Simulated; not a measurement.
# SiC (triplet): trial inputs and their diagnosis at distance Si1–C2 = 3.142 Å

2 inputs are run for SiC (triplet) as typed; the log has to tell whether the result can be used and what must change.

The runs use an electronic-structure code, Gaussian basis; the settings change from run to run.

25 further runs of the same task are left out: 3 for a known fault of the program, 21 that didn't finish, 1 set aside as unsound or not needed.

## (1) The system

The geometry derives from a PBE0/def2-TZVP stationary point (not a proven minimum). One bond is set to the value named and the two fragments are kept rigid.

2 atoms, charge 0, spin multiplicity 3.

Atoms are counted from 1 here; the program's logs count them from 0.

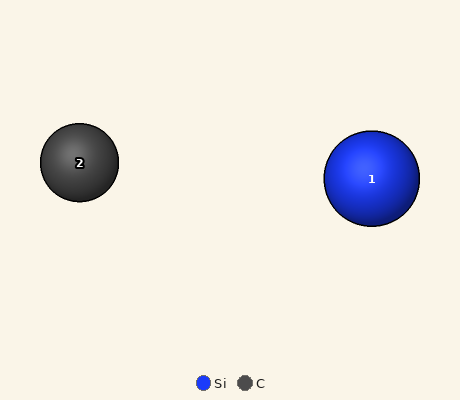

The geometry (silicon blue, carbon dark grey); atoms are numbered from 1 in the order of the file.

## (2) Try 1

in.yaml reads:

```yaml
crystal:
  periodic: [false, false, false]
  atoms:
    - {symbol: Si, position_ang: [0.000000, 0.000000, 0.000000]}
    - {symbol: C, position_ang: [0.000000, 0.000000, 3.142000]}
basis:
  gaussian: {orbitals: 6-31G}
magnetization: {spin_polarized: true, initial_magnetization: 2}
hamiltonian: {xc: {name: PBE}}
correlation: {method: ccsdt_q_b, electrons: outside_noble_gas}
multiplicity: 3
output: {forces: true}
```

The run is started by

```console
> dft run in.yaml --threads 1 --pin off --events-out ev --progress --plain --max-ram 2393MiB
```

The program printed:

```text
Error: YAML parse error: error: line 11 column 1: unknown field `multiplicity`, expected one of crystal, accuracy, basis, kpoints, hamiltonian, magnetization, projection, total_charge, correlation, batch, efield, external_charges, scf, relax, neb, saddle, md, ramp, phonons, dielectric, real_time, elastic, magnetic_configurations, gw, evaluate, workflow, output, checkpoint, execution
  --> <input>:11:1
   |
 9 | hamiltonian: {xc: {name: PBE}}
10 | correlation: {method: ccsdt_q_b, electrons: outside_noble_gas}
11 | multiplicity: 3
   | ^ unknown field `multiplicity`, expected one of crystal, accuracy, basis, kpoints, hamiltonian, magnetization, projection, total_charge, correlation, batch, efield, external_charges, scf, relax, neb, saddle, md, ramp, phonons, dielectric, real_time, elastic, magnetic_configurations, gw, evaluate, workflow, output, checkpoint, execution
12 | output: {forces: true}
   |
```

Run time: 0.03 s. Hardware: 1 thread of Arm Neoverse V1, shared host.

Diagnosis: The run was refused. The input holds a key that the program doesn't read here. To mend it, remove it or spell it as the reference does.

## (3) Try 2

in.yaml reads:

```yaml
crystal:
  periodic: [false, false, false]
  atoms:
    - {symbol: Si, position_ang: [0.000000, 0.000000, 0.000000]}
    - {symbol: C, position_ang: [0.000000, 0.000000, 3.142000]}
basis:
  gaussian: {orbitals: "6-31G*", point_charges: [{charge: 1.00, position_ang: [3.707, -0.666, -0.835]}]}
magnetization: {spin_polarized: false, initial_magnetization: 2}
hamiltonian: {xc: {name: r2SCAN}}
correlation: {method: mp2, frozen_orbitals: {Si: 9}}
accuracy: high
```

Launched as before.

The program printed:

```text
Functional definition: r2SCAN
  name "r2SCAN"
  cite "Furness, Kaplan, Ning, Perdew & Sun, J. Phys. Chem. Lett. 11, 8208 (2020) doi:10.1021/acs.jpclett.0c02405"
  cite "Furness, Kaplan, Ning, Perdew & Sun, J. Phys. Chem. Lett. 11, 9248 (2020) doi:10.1021/acs.jpclett.0c03077"
  parent r2scan
  parameter k0 = 0.174
  parameter k1 = 0.065
  parameter a1 = 4.9479
  exchange = r2scan_x(k0 = k0, k1 = k1, a1 = a1)
  correlation = r2scan_c
Error: "frozen_orbitals" has no count for C
```

It took 0.27 s on 1 thread of Arm Neoverse V1, shared host.

**Diagnosis.** The run was refused. The frozen-orbital counts are incomplete or too large. Fix: leave frozen_orbitals out, or give each element a count that its core has.

## (4) How the runs ended

```tsv
try	level	ended	cause	time
1	CCSDT(Q)/B/6-31G	refused	the input holds a key that the program doesn't read here	0.03 s
2	MP2/6-31G*	refused	the frozen-orbital counts are incomplete or too large	0.27 s
```

2 refused.
